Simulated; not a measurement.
**Run report: HfNH2BrClF, molecular dynamics**

System: HfNH2BrClF, SMILES [NH2][Hf]([F])([Cl])[Br].
Method: RKS PBE/def2-SVP.

The geometry comes from this level: PBE0-D4/def2-TZVP. Figures and captions count atoms from 1; the log counts them from 0 in places.

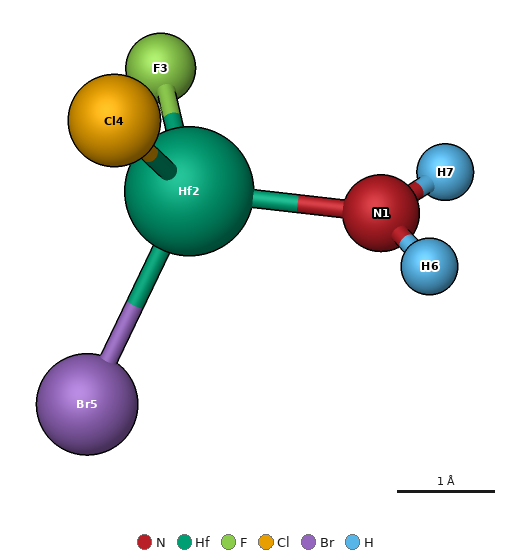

*The structure as given in the input (ball-and-stick view, seen at a tilt; atoms are numbered from 1 in the order of the input). Sticks mark near contacts.*

## Input
```yaml
crystal:
  periodic: [false, false, false]
  atoms:
    - {symbol: N, position_ang: [-0.134060, 1.204105, 0.351073]}
    - {symbol: Hf, position_ang: [-0.021767, -0.706775, -0.223029]}
    - {symbol: F, position_ang: [-1.678389, -1.079649, -1.053109]}
    - {symbol: Cl, position_ang: [0.351024, -2.040634, 1.670999]}
    - {symbol: Br, position_ang: [1.885945, -0.975439, -1.828580]}
    - {symbol: H, position_ang: [0.556052, 1.698909, 0.900245]}
    - {symbol: H, position_ang: [-0.897505, 1.831583, 0.136600]}
basis:
  gaussian: {orbitals: def2-SVP}
hamiltonian: {xc: {name: PBE}}
md: {timestep: 1 fs, n_steps: 20, ensemble: nvt_nose_hoover, temperature: 500, initial_velocities: maxwell_boltzmann, seed: 521}
```

Command:
```bash
dft run in.yaml --threads 4 --pin off --events-out ev --progress --plain --max-ram 10444MiB
```

## What the program printed
```
Functional definition: PBE
  name "PBE"
  cite "Perdew, Burke & Ernzerhof, Phys. Rev. Lett. 77, 3865 (1996) doi:10.1103/PhysRevLett.77.3865"
  parent pbe
  parameter kappa = 0.804
  parameter beta = 0.06672455060314922
  exchange = pbe_x(kappa = kappa, mu = beta*pi^2/3)
  correlation = pbe_c(beta = beta)
1290 factors; their error is unknown
mean field evaluation 1: about -88077.3538 eV, gradient 7.4e1 eV
mean field evaluation 2: about -87991.8906 eV, gradient 2.0e2 eV
mean field evaluation 4: about -88086.9403 eV, gradient 2.3e1 eV
mean field evaluation 8: about -88088.0981 eV, gradient 2.0e-1 eV
mean field evaluation 16: about -88087.9648 eV, gradient 1.4e-3 eV
mean field -88087.96482511 eV, -3237.1729991556 hartree, gradient 5.1e-5 eV, S^2 0.000000; 0 other end points of the search recorded, 0 dependent functions left out
the calculation of the forces begins
reference -88087.96489910 eV, -3237.1730018747 hartree; 41, 41 occupied and 79, 79 virtual orbitals, 1290 factors
md step     0: t =     0.00 fs  T =   500.0 K  F+E_penalty+E_count = -88087.96482511 eV  E_kin = 0.323150 eV  conserved = -88087.64167511 eV  (29 SCF iters)
these checks for a lower state are left out or cut short: starts, cluster_reference, orbital_swaps, neighbouring_geometries, increment
1290 factors; their error is unknown
mean field -88087.97040533 eV, -3237.1732042250 hartree, gradient 1.2e-5 eV, S^2 0.000000; 0 other end points of the search recorded, 0 dependent functions left out
[... from here on the field's lines of each further geometry are left out, up to the last ...]
md step     1: t =     1.00 fs  T =   508.2 K  F+E_penalty+E_count = -88087.97040533 eV  E_kin = 0.328457 eV  conserved = -88087.64194821 eV  (30 SCF iters)
md step     2: t =     2.00 fs  T =   515.0 K  F+E_penalty+E_count = -88087.97542888 eV  E_kin = 0.332851 eV  conserved = -88087.64257627 eV  (32 SCF iters)
md step     3: t =     3.00 fs  T =   508.4 K  F+E_penalty+E_count = -88087.97112447 eV  E_kin = 0.328568 eV  conserved = -88087.64255261 eV  (32 SCF iters)
md step     4: t =     4.00 fs  T =   489.0 K  F+E_penalty+E_count = -88087.95797259 eV  E_kin = 0.316044 eV  conserved = -88087.64192063 eV  (31 SCF iters)
md step     5: t =     5.00 fs  T =   469.8 K  F+E_penalty+E_count = -88087.94523746 eV  E_kin = 0.303641 eV  conserved = -88087.64158662 eV  (30 SCF iters)
md step     6: t =     6.00 fs  T =   458.0 K  F+E_penalty+E_count = -88087.93795886 eV  E_kin = 0.295999 eV  conserved = -88087.64195126 eV  (32 SCF iters)
md step     7: t =     7.00 fs  T =   446.3 K  F+E_penalty+E_count = -88087.93089636 eV  E_kin = 0.288427 eV  conserved = -88087.64246626 eV  (31 SCF iters)
md step     8: t =     8.00 fs  T =   424.2 K  F+E_penalty+E_count = -88087.91655397 eV  E_kin = 0.274191 eV  conserved = -88087.64237252 eV  (32 SCF iters)
md step     9: t =     9.00 fs  T =   393.8 K  F+E_penalty+E_count = -88087.89624558 eV  E_kin = 0.254541 eV  conserved = -88087.64173311 eV  (32 SCF iters)
md step    10: t =    10.00 fs  T =   367.7 K  F+E_penalty+E_count = -88087.87902521 eV  E_kin = 0.237636 eV  conserved = -88087.64144650 eV  (30 SCF iters)
md step    11: t =    11.00 fs  T =   351.1 K  F+E_penalty+E_count = -88087.86878288 eV  E_kin = 0.226920 eV  conserved = -88087.64195925 eV  (32 SCF iters)
md step    12: t =    12.00 fs  T =   334.3 K  F+E_penalty+E_count = -88087.85833725 eV  E_kin = 0.216088 eV  conserved = -88087.64239632 eV  (32 SCF iters)
md step    13: t =    13.00 fs  T =   309.1 K  F+E_penalty+E_count = -88087.84159715 eV  E_kin = 0.199784 eV  conserved = -88087.64202167 eV  (32 SCF iters)
md step    14: t =    14.00 fs  T =   282.8 K  F+E_penalty+E_count = -88087.82388074 eV  E_kin = 0.182744 eV  conserved = -88087.64141599 eV  (32 SCF iters)
md step    15: t =    15.00 fs  T =   267.7 K  F+E_penalty+E_count = -88087.81403910 eV  E_kin = 0.173008 eV  conserved = -88087.64139250 eV  (31 SCF iters)
md step    16: t =    16.00 fs  T =   264.7 K  F+E_penalty+E_count = -88087.81253578 eV  E_kin = 0.171070 eV  conserved = -88087.64192186 eV  (32 SCF iters)
md step    17: t =    17.00 fs  T =   262.9 K  F+E_penalty+E_count = -88087.81165444 eV  E_kin = 0.169926 eV  conserved = -88087.64229457 eV  (32 SCF iters)
md step    18: t =    18.00 fs  T =   254.9 K  F+E_penalty+E_count = -88087.80602711 eV  E_kin = 0.164725 eV  conserved = -88087.64199298 eV  (51 SCF iters)
md step    19: t =    19.00 fs  T =   247.0 K  F+E_penalty+E_count = -88087.80021339 eV  E_kin = 0.159655 eV  conserved = -88087.64138570 eV  (32 SCF iters)
the calculation of the forces begins
reference -88087.80295797 eV, -3237.1670506480 hartree; 41, 41 occupied and 79, 79 virtual orbitals, 1290 factors
1290 factors; their error is unknown
mean field evaluation 192: about -88087.8029 eV, gradient 1.6e-5 eV
mean field -88087.80288368 eV, -3237.1670479178 hartree, gradient 1.6e-5 eV, S^2 0.000000; 1 other end points of the search recorded, 0 dependent functions left out
the calculation of the forces begins
reference -88087.80295797 eV, -3237.1670506480 hartree; 41, 41 occupied and 79, 79 virtual orbitals, 1290 factors
md step    20: t =    20.00 fs  T =   251.3 K  F+E_penalty+E_count = -88087.80288368 eV  E_kin = 0.162421 eV  conserved = -88087.64144223 eV  (51 SCF iters)
```

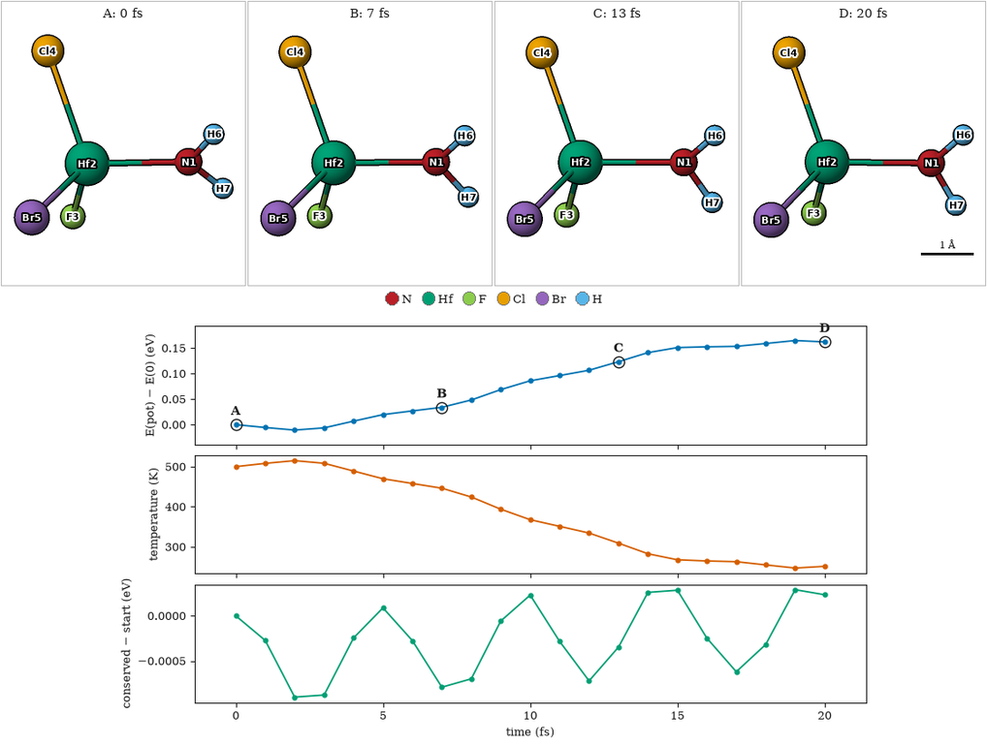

*Frames of the molecular dynamics (ball-and-stick, seen at a tilt) above the curves, on which the letters mark them.*

The trajectory kept here has 21 frames over 20 fs. The temperature starts at 500 K, ranges from 247 to 515 K and averages 290 K over the second half. The potential energy ends 0.162 eV above its first value. The conserved quantity stays within 0.0012 eV. After an unweighted best fit of the last frame on the first, the root-mean-square displacement is 0.17 Å, and H7 has moved furthest (0.31 Å).

```
Total energy: -88087.80295797 eV, -3237.1670506480 hartree
Atom 0 at    -0.200761     1.244579     0.339384 Å, force     0.660214    -1.241799     0.085165 eV/Å
Atom 1 at    -0.000539    -0.713822    -0.200602 Å, force    -1.571302     0.735642    -1.549856 eV/Å
Atom 2 at    -1.778519    -1.115198    -0.971442 Å, force     1.504004     0.339336     0.441844 eV/Å
Atom 3 at     0.243163    -2.032064     1.655938 Å, force     0.282910    -0.561900     0.936866 eV/Å
Atom 4 at     1.922812    -0.963826    -1.885126 Å, force    -0.360799     0.022358     0.331523 eV/Å
Atom 5 at     0.357707     1.838241     0.954035 Å, force     0.084040     0.083130     0.181889 eV/Å
Atom 6 at    -0.773090     1.825720    -0.253150 Å, force    -0.599066     0.623233    -0.427431 eV/Å
Dipole moment:     0.025060     0.535962     0.205093 e Å
```

## Trajectory as extended XYZ (Å, eV, eV/Å), 21 frames, from step=0 to step=20
```
7
Properties=species:S:1:pos:R:3:forces:R:3 step=0 time_fs=0.0 energy=-88087.96483 temperature=500.0
N    -0.1341    1.2041    0.3511    0.0254  -0.4477  -0.1418
Hf   -0.0218   -0.7068   -0.2230    0.3147  -0.1250   0.0056
F    -1.6784   -1.0796   -1.0531   -0.5197  -0.0869  -0.2640
Cl    0.3510   -2.0406    1.6710    0.0635  -0.1745   0.2844
Br    1.8859   -0.9754   -1.8286    0.1635  -0.0014  -0.1348
H     0.5561    1.6989    0.9002    0.4768   0.3683   0.3907
H    -0.8975    1.8316    0.1366   -0.5242   0.4672  -0.1401
7
Properties=species:S:1:pos:R:3:forces:R:3 step=1 time_fs=1.0 energy=-88087.97041 temperature=508.2
N    -0.1383    1.2052    0.3510    0.3681  -0.3454   0.0784
Hf   -0.0202   -0.7072   -0.2214    0.0884  -0.0978  -0.1693
F    -1.6868   -1.0823   -1.0502   -0.2942  -0.0382  -0.1622
Cl    0.3452   -2.0392    1.6686    0.0848  -0.2128   0.3456
Br    1.8878   -0.9749   -1.8315    0.1353   0.0002  -0.1079
H     0.5520    1.7136    0.9029    0.2199   0.1688   0.1915
H    -0.8902    1.8340    0.1103   -0.6023   0.5252  -0.1761
7
Properties=species:S:1:pos:R:3:forces:R:3 step=2 time_fs=2.0 energy=-88087.97543 temperature=515.0
N    -0.1422    1.2061    0.3509    0.4784   0.0694   0.2540
Hf   -0.0187   -0.7077   -0.2198   -0.1348  -0.0683  -0.3414
F    -1.6954   -1.0849   -1.0474   -0.0740   0.0087  -0.0647
Cl    0.3393   -2.0378    1.6662    0.1058  -0.2514   0.4070
Br    1.8897   -0.9743   -1.8344    0.1077   0.0016  -0.0814
H     0.5501    1.7299    0.9074   -0.1147  -0.0874  -0.0689
H    -0.8886    1.8414    0.0824   -0.3684   0.3273  -0.1047
7
Properties=species:S:1:pos:R:3:forces:R:3 step=3 time_fs=3.0 energy=-88087.97112 temperature=508.4
N    -0.1458    1.2071    0.3511    0.3548   0.5802   0.2918
Hf   -0.0172   -0.7081   -0.2182   -0.3519  -0.0335  -0.5087
F    -1.7040   -1.0875   -1.0446    0.1381   0.0536   0.0276
Cl    0.3335   -2.0364    1.6640    0.1262  -0.2896   0.4678
Br    1.8916   -0.9737   -1.8373    0.0801   0.0029  -0.0549
H     0.5471    1.7454    0.9112   -0.3770  -0.2947  -0.2731
H    -0.8906    1.8519    0.0534    0.0297  -0.0190   0.0495
7
Properties=species:S:1:pos:R:3:forces:R:3 step=4 time_fs=4.0 energy=-88087.95797 temperature=489.0
N    -0.1492    1.2084    0.3514    0.1118   0.9533   0.1910
Hf   -0.0157   -0.7086   -0.2167   -0.5597   0.0096  -0.6683
F    -1.7126   -1.0902   -1.0419    0.3403   0.0961   0.1139
Cl    0.3277   -2.0352    1.6619    0.1456  -0.3265   0.5267
Br    1.8935   -0.9732   -1.8402    0.0521   0.0042  -0.0280
H     0.5405    1.7581    0.9125   -0.4804  -0.3875  -0.3516
H    -0.8922    1.8623    0.0249    0.3904  -0.3491   0.2163
7
Properties=species:S:1:pos:R:3:forces:R:3 step=5 time_fs=5.0 energy=-88087.94524 temperature=469.8
N    -0.1525    1.2104    0.3519   -0.1429   1.0454  -0.0041
Hf   -0.0142   -0.7091   -0.2152   -0.7551   0.0623  -0.8173
F    -1.7209   -1.0927   -1.0390    0.5310   0.1363   0.1937
Cl    0.3220   -2.0340    1.6599    0.1639  -0.3616   0.5830
Br    1.8955   -0.9726   -1.8431    0.0233   0.0056  -0.0005
H     0.5293    1.7670    0.9103   -0.4013  -0.3429  -0.2833
H    -0.8902    1.8693   -0.0015    0.5810  -0.5451   0.3284
7
Properties=species:S:1:pos:R:3:forces:R:3 step=6 time_fs=6.0 energy=-88087.93796 temperature=458.0
N    -0.1558    1.2132    0.3524   -0.3364   0.8199  -0.2335
Hf   -0.0127   -0.7095   -0.2137   -0.9350   0.1236  -0.9531
F    -1.7291   -1.0952   -1.0361    0.7089   0.1742   0.2665
Cl    0.3163   -2.0329    1.6581    0.1809  -0.3944   0.6360
Br    1.8974   -0.9720   -1.8460   -0.0061   0.0073   0.0275
H     0.5143    1.7727    0.9055   -0.1655  -0.1748  -0.0859
H    -0.8825    1.8711   -0.0248    0.5533  -0.5557   0.3426
7
Properties=species:S:1:pos:R:3:forces:R:3 step=7 time_fs=7.0 energy=-88087.93090 temperature=446.3
N    -0.1595    1.2165    0.3527   -0.4006   0.3357  -0.4169
Hf   -0.0114   -0.7100   -0.2123   -1.0971   0.1904  -1.0748
F    -1.7368   -1.0976   -1.0330    0.8726   0.2094   0.3317
Cl    0.3106   -2.0319    1.6565    0.1965  -0.4250   0.6856
Br    1.8993   -0.9714   -1.8489   -0.0360   0.0090   0.0554
H     0.4977    1.7767    0.8998    0.1473   0.0588   0.1784
H    -0.8696    1.8675   -0.0448    0.3174  -0.3784   0.2405
7
Properties=species:S:1:pos:R:3:forces:R:3 step=8 time_fs=8.0 energy=-88087.91655 temperature=424.2
N    -0.1634    1.2200    0.3527   -0.2702  -0.2507  -0.4604
Hf   -0.0100   -0.7104   -0.2109   -1.2401   0.2585  -1.1824
F    -1.7441   -1.0999   -1.0297    1.0207   0.2415   0.3885
Cl    0.3051   -2.0311    1.6551    0.2108  -0.4534   0.7320
Br    1.9013   -0.9709   -1.8518   -0.0657   0.0107   0.0829
H     0.4824    1.7812    0.8958    0.4052   0.2538   0.4020
H    -0.8537    1.8604   -0.0625   -0.0607  -0.0603   0.0373
7
Properties=species:S:1:pos:R:3:forces:R:3 step=9 time_fs=9.0 energy=-88087.89625 temperature=393.8
N    -0.1674    1.2233    0.3524    0.0476  -0.7108  -0.3204
Hf   -0.0088   -0.7109   -0.2096   -1.3637   0.3238  -1.2774
F    -1.7509   -1.1021   -1.0263    1.1520   0.2699   0.4365
Cl    0.2995   -2.0304    1.6538    0.2239  -0.4799   0.7753
Br    1.9032   -0.9703   -1.8547   -0.0946   0.0123   0.1094
H     0.4711    1.7882    0.8957    0.4768   0.3024   0.4730
H    -0.8383    1.8527   -0.0798   -0.4420   0.2824  -0.1965
7
Properties=species:S:1:pos:R:3:forces:R:3 step=10 time_fs=10.0 energy=-88087.87903 temperature=367.7
N    -0.1715    1.2262    0.3519    0.4061  -0.8427  -0.0809
Hf   -0.0076   -0.7113   -0.2084   -1.4686   0.3840  -1.3614
F    -1.7571   -1.1041   -1.0226    1.2655   0.2942   0.4753
Cl    0.2940   -2.0298    1.6528    0.2360  -0.5047   0.8159
Br    1.9051   -0.9697   -1.8576   -0.1222   0.0135   0.1343
H     0.4643    1.7981    0.9001    0.3253   0.1734   0.3542
H    -0.8271    1.8477   -0.0990   -0.6420   0.4823  -0.3374
7
Properties=species:S:1:pos:R:3:forces:R:3 step=11 time_fs=11.0 energy=-88087.86878 temperature=351.1
N    -0.1752    1.2285    0.3513    0.6058  -0.6054   0.0884
Hf   -0.0065   -0.7117   -0.2072   -1.5558   0.4391  -1.4355
F    -1.7627   -1.1060   -1.0187    1.3607   0.3142   0.5050
Cl    0.2886   -2.0293    1.6520    0.2469  -0.5273   0.8531
Br    1.9070   -0.9691   -1.8605   -0.1485   0.0145   0.1577
H     0.4606    1.8096    0.9079    0.0395  -0.0605   0.1141
H    -0.8221    1.8473   -0.1215   -0.5487   0.4254  -0.2829
7
Properties=species:S:1:pos:R:3:forces:R:3 step=12 time_fs=12.0 energy=-88087.85834 temperature=334.3
N    -0.1786    1.2303    0.3508    0.5711  -0.1599   0.0835
Hf   -0.0054   -0.7120   -0.2062   -1.6264   0.4906  -1.4996
F    -1.7675   -1.1077   -1.0146    1.4385   0.3302   0.5263
Cl    0.2833   -2.0290    1.6514    0.2567  -0.5472   0.8862
Br    1.9088   -0.9686   -1.8633   -0.1737   0.0152   0.1799
H     0.4573    1.8206    0.9168   -0.2413  -0.2838  -0.1306
H    -0.8224    1.8509   -0.1466   -0.2248   0.1550  -0.0457
7
Properties=species:S:1:pos:R:3:forces:R:3 step=13 time_fs=13.0 energy=-88087.84160 temperature=309.1
N    -0.1816    1.2321    0.3503    0.3758   0.2473  -0.0735
Hf   -0.0045   -0.7124   -0.2052   -1.6811   0.5399  -1.5527
F    -1.7717   -1.1093   -1.0101    1.4999   0.3423   0.5398
Cl    0.2780   -2.0288    1.6511    0.2651  -0.5637   0.9141
Br    1.9107   -0.9680   -1.8661   -0.1983   0.0159   0.2014
H     0.4517    1.8288    0.9245   -0.4127  -0.4093  -0.2861
H    -0.8248    1.8561   -0.1722    0.1513  -0.1723   0.2570
7
Properties=species:S:1:pos:R:3:forces:R:3 step=14 time_fs=14.0 energy=-88087.82388 temperature=282.8
N    -0.1843    1.2340    0.3498    0.1303   0.4312  -0.3047
Hf   -0.0037   -0.7127   -0.2043   -1.7194   0.5874  -1.5930
F    -1.7750   -1.1107   -1.0054    1.5460   0.3513   0.5464
Cl    0.2728   -2.0288    1.6510    0.2719  -0.5761   0.9359
Br    1.9125   -0.9674   -1.8689   -0.2228   0.0166   0.2224
H     0.4422    1.8331    0.9294   -0.4291  -0.3986  -0.3054
H    -0.8257    1.8596   -0.1954    0.4231  -0.4118   0.4985
7
Properties=species:S:1:pos:R:3:forces:R:3 step=15 time_fs=15.0 energy=-88087.81404 temperature=267.7
N    -0.1869    1.2362    0.3491   -0.0850   0.3199  -0.5370
Hf   -0.0029   -0.7130   -0.2034   -1.7408   0.6319  -1.6190
F    -1.7776   -1.1119   -1.0004    1.5775   0.3574   0.5463
Cl    0.2677   -2.0290    1.6512    0.2771  -0.5839   0.9511
Br    1.9143   -0.9668   -1.8717   -0.2472   0.0175   0.2431
H     0.4285    1.8337    0.9313   -0.2948  -0.2550  -0.1837
H    -0.8226    1.8592   -0.2138    0.5132  -0.4879   0.5992
7
Properties=species:S:1:pos:R:3:forces:R:3 step=16 time_fs=16.0 energy=-88087.81254 temperature=264.7
N    -0.1895    1.2387    0.3480   -0.2057  -0.0601  -0.6999
Hf   -0.0022   -0.7132   -0.2027   -1.7440   0.6713  -1.6300
F    -1.7794   -1.1129   -0.9952    1.5945   0.3608   0.5397
Cl    0.2626   -2.0293    1.6516    0.2808  -0.5873   0.9596
Br    1.9161   -0.9662   -1.8745   -0.2717   0.0186   0.2633
H     0.4120    1.8317    0.9316   -0.0588  -0.0226   0.0417
H    -0.8146    1.8540   -0.2264    0.4049  -0.3808   0.5257
7
Properties=species:S:1:pos:R:3:forces:R:3 step=17 time_fs=17.0 energy=-88087.81165 temperature=262.9
N    -0.1924    1.2411    0.3464   -0.1649  -0.5965  -0.7127
Hf   -0.0017   -0.7134   -0.2020   -1.7285   0.7027  -1.6267
F    -1.7804   -1.1138   -0.9896    1.5966   0.3613   0.5263
Cl    0.2577   -2.0297    1.6523    0.2830  -0.5863   0.9617
Br    1.9178   -0.9656   -1.8772   -0.2957   0.0199   0.2827
H     0.3950    1.8296    0.9322    0.1834   0.2102   0.2838
H    -0.8027    1.8453   -0.2340    0.1261  -0.1112   0.2849
7
Properties=species:S:1:pos:R:3:forces:R:3 step=18 time_fs=18.0 energy=-88087.80603 temperature=254.9
N    -0.1953    1.2430    0.3444    0.0683  -1.1002  -0.5227
Hf   -0.0012   -0.7136   -0.2015   -1.6942   0.7241  -1.6110
F    -1.7806   -1.1144   -0.9838    1.5829   0.3582   0.5058
Cl    0.2527   -2.0303    1.6533    0.2839  -0.5814   0.9583
Br    1.9195   -0.9650   -1.8799   -0.3188   0.0210   0.3008
H     0.3797    1.8295    0.9355    0.3159   0.3329   0.4251
H    -0.7896    1.8355   -0.2389   -0.2380   0.2455  -0.0562
7
Properties=species:S:1:pos:R:3:forces:R:3 step=19 time_fs=19.0 energy=-88087.80021 temperature=247.0
N    -0.1982    1.2443    0.3419    0.4078  -1.3582  -0.1937
Hf   -0.0008   -0.7137   -0.2010   -1.6415   0.7348  -1.5848
F    -1.7799   -1.1149   -0.9778    1.5524   0.3510   0.4777
Cl    0.2479   -2.0311    1.6545    0.2838  -0.5732   0.9499
Br    1.9212   -0.9644   -1.8825   -0.3406   0.0219   0.3171
H     0.3674    1.8325    0.9429    0.2713   0.2798   0.3845
H    -0.7788    1.8280   -0.2444   -0.5332   0.5440  -0.3507
7
Properties=species:S:1:pos:R:3:forces:R:3 step=20 time_fs=20.0 energy=-88087.80288 temperature=251.3
N    -0.2008    1.2446    0.3394    0.6602  -1.2418   0.0852
Hf   -0.0005   -0.7138   -0.2006   -1.5713   0.7356  -1.5499
F    -1.7785   -1.1152   -0.9714    1.5040   0.3393   0.4418
Cl    0.2432   -2.0321    1.6559    0.2829  -0.5619   0.9369
Br    1.9228   -0.9638   -1.8851   -0.3608   0.0224   0.3315
H     0.3577    1.8382    0.9540    0.0840   0.0831   0.1819
H    -0.7731    1.8257   -0.2531   -0.5991   0.6232  -0.4274
```

## Key numbers

```tsv
quantity	value
outcome	finished
mean temperature over the second half	290 K
trajectory	20 steps, 20 fs
ensemble	nvt_nose_hoover
temperature in the input	500 K
time step	1 fs
potential energy (last step)	−88087.8030 eV
SCF solution under orbital rotations (last step)	stable
largest force (length of the vector) (last step)	2.326 eV/Å
dipole moment (last step)	2.76 D
hardware	4 threads of Arm Neoverse V1, 23 GiB of memory available, shared host
wall time	34 s (CPU time 2.1 min)
peak memory	0.19 GiB
```

## Notes

So short a trajectory is not equilibrated. The temperature stays far from the 500 K of the thermostat over the second half: the run isn't equilibrated.
